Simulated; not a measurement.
# Optical response of BP

BP, cubic, space group F4̄3m (No. 216); a = 4.538 Å. The response was computed with r²SCAN, for independent particles, on a mesh of 10 × 10 × 10 k-points, with Gaussian lines of 0.17 eV full width.

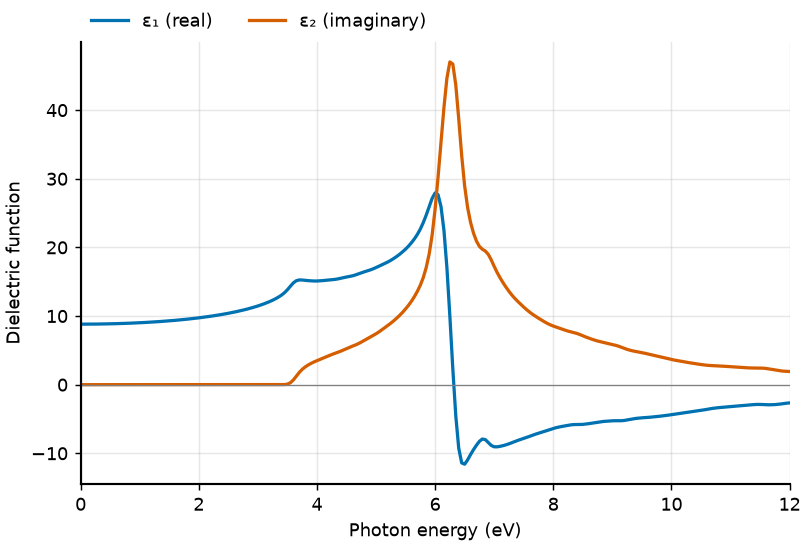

## Read from the plot

1. What refractive index does the plot give for light well below the gap?
2. At which photon energy is ε₂ largest?

## Answers

1. √8.81 = 2.97.
2. At 6.2 eV.

Weak waves in the curves can still stem from the k-mesh. Excitons are missing, so measured absorption is stronger near its onset. Local fields are left out too. The smallest gap of all, 1.45 eV on the mesh, is indirect; the weak absorption that sets in there needs phonons and is missing here. r²SCAN as a rule gives too small gaps, so direct absorption probably starts at a higher energy in the real crystal.

Cost of the run (SCF and optical response, r2SCAN, BP, 2 atoms, k-mesh 8×8×8, cutoff 500 eV, dense mesh 10×10×10): 2.4 s of wall time on 4 threads of Intel Xeon 6975P-C (Granite Rapids), shared host.
